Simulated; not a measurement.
# Light absorbed by a sheet of WO₂

A sheet of WO₂, a = 2.834 Å in the plane. Its cell was built from a single layer of WS₂, with all S replaced by O. The response was computed with PBE, for independent particles, on a mesh of 21 × 21 × 1 k-points, with Gaussian lines of 0.17 eV full width. The curve is for a free sheet in a vacuum, with light falling on it at a right angle.

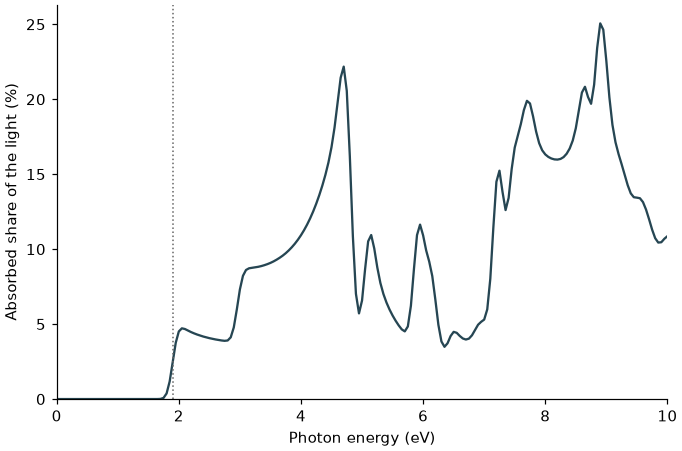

The dotted line marks the smallest vertical gap on the mesh, 1.90 eV. In the range drawn absorption is strongest at 8.9 eV, where the sheet takes up 25.1 % of the light. The first maximum lies at 2.1 eV with 4.7 %. At 3 eV it absorbs 7.3 %.

The attraction between electron and hole, which binds excitons especially strongly in sheets, is left out. Local fields are left out too. The smallest gap of all, 1.53 eV on the mesh, is indirect; the weak absorption that sets in there needs phonons and is missing here. PBE as a rule gives too small a gap, while the missing spin–orbit coupling, sizeable for W, as a rule widens it. Whether the sheet is stable in this form isn't tested.

Measured cost: 18 s on 4 threads of Intel Xeon Platinum 8375C at 2.90GHz (Ice Lake), shared host (SCF and optical response, PBE, WO2, 3 atoms, k-mesh 11×11×1, cutoff 420 eV, dense mesh 21×21×1).
